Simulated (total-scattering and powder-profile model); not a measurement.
# How small crystallites broaden the lines of PNF₂

PNF₂ in the orthorhombic space group Cmc2₁, a = 8.690 Å, b = 5.380 Å and c = 4.860 Å. The lines were simulated for neutrons of 1.909 Å with everything equal but the crystallites: large ones, ones of 100 nm and 30 nm, and ones with a microstrain of 0.4 %. The left panel shows the shape that the simulation gives one line, without its neighbours; the right one shows the widths of all lines.

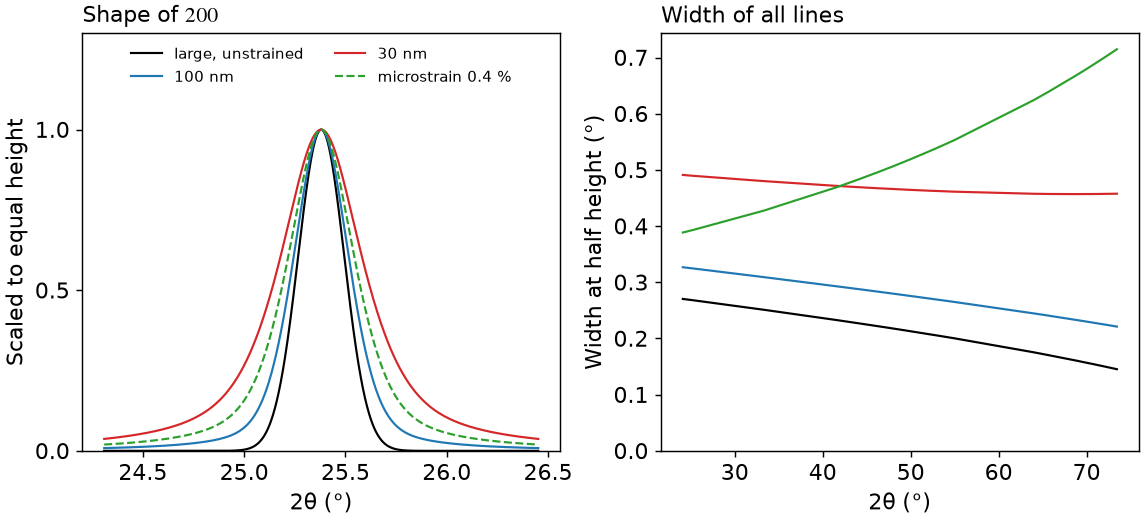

(200) at 25.4° is 0.268° wide for large, unstrained crystallites, which is the instrument's share, and 0.489° for crystallites of 30 nm. Scherrer's formula D = 0.9λ/(β cos θ), with the difference of 0.222° as β, gives 46 nm against the 30 nm put in; the two widths don't simply add, since the instrument's part is Gaussian and that of the size Lorentzian. Microstrain, a spread of the lattice constants, broadens lines by 4ε tan θ and so acts most at high angles (0.389° to 0.715° wide over this range at 0.4 %), while the size broadens them by 1/cos θ, nearly evenly at low angles. That difference tells the two apart.
